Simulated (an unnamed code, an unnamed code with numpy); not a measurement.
## RbCl: pressure against V/V0, fitted and tested on a withheld row

System: RbCl, 1 Rb and 1 Cl in the cell, space group Pm-3m. Cell as run: a = 3.785, b = 3.785, c = 3.785 Å, angles 90.0, 90.0, 90.0°, 2 atoms. From the study “RbCl: band edges against volume”.

Method: DFT LDA, scalar-relativistic, plane waves, PAW (unnamed code). Settings shared by all rows: cutoff 420 eV, 6×6×6 k-mesh. A parabola through the 4 points from -1.3 to 1.9 GPa with the conduction minimum at Γ gives a gap of 5.10 eV and a slope of 207 meV/GPa at zero pressure. Semilocal functionals usually give gaps that are too small, and light masses that are too light along with them. Spin–orbit coupling is left out, which can shift and split bands of the heavier elements.

The table, with one value held back:

```
V/V0  pressure (GPa)
0.85            6.60
 0.9            3.71
0.94               ?
0.97            0.89
1.03           -0.73
1.06           -1.34
```

What pressure should the row at V/V0 = 0.94 hold? Fit a suitable law to the other rows.

**Law.** The bulk modulus is B = −dP/d ln V, and it changes with volume, so the pressure is fitted as a parabola in u = ln(V/0.97). In symbols, P = c0 + c1 u + c2 u², with pressure in GPa.

**Fit.** Least squares on 5 rows gives c0 = 0.87023, c1 = -32.1265 and c2 = 84.2464.

```
V/V0          u  computed     fit  computed − fit
0.85   -0.13206      6.60   6.582           0.018
 0.9  -0.074901      3.71   3.749          -0.039
0.97          0      0.89   0.870           0.020
1.03   0.060018     -0.73  -0.754           0.024
1.06   0.088728     -1.34  -1.317          -0.023
```

At V = 0.97, where u = 0, the slope gives B = −dP/d ln V = 32.1 GPa. The fit crosses zero pressure at u = 0.0293, V = 0.9989.

**Prediction.** At V/V0 = 0.94, u = -0.031416, so the law predicts 1.963 GPa. The computed value is 1.95 GPa, 0.013 below the prediction (0.6 % of it). The row lies between fitted rows, so this is an interpolation. The miss is smaller than the rms residual of the fit, 0.026.

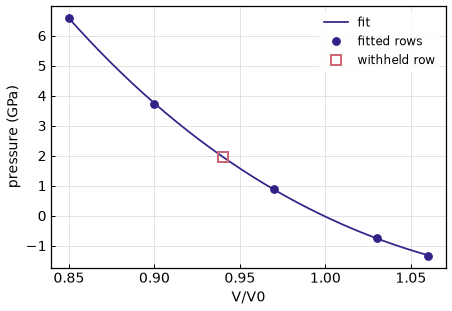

The rows, the fitted law and the withheld row.

Measured cost of this study's runs, whether or not they are used above (unnamed code, LDA, RbCl, 2 atoms, cutoff 420 eV), all on 4 threads of Arm Neoverse V2, shared host:

| run | k-mesh | dense mesh | runs | wall time |
| --- | --- | --- | --- | --- |
| SCF | 4×4×4 | – | 1 | 0.78 s |
| cell relaxation | 6×6×6 | – | 3 | 0.66 to 1.6 s each |
| SCF | 6×6×6 | – | 6 | 0.33 to 0.43 s each |
| SCF, dense-mesh levels and bands, from a saved state | 6×6×6 | 12×12×12 | 3 | 1.1 s each |
| SCF and states at listed k-points, from a saved state | 6×6×6 | – | 6 | 1.5 to 1.9 s each |
| SCF, dense-mesh levels and bands, from a saved state | 6×6×6 | 14×14×14 | 3 | 1 to 1.3 s each |

[Launcher and loader lines and one remark on files are left out of these logs.]

[Logs are printed without paths, hosts, clocks, repeated set-up lines and the standing remarks that a program may print on its own settings, such as how far it seeks lower states.]

[Hosts, paths, dates, database ids (printed as entryN), source tags and the programs' standing remarks are cut or masked in the printed files.]
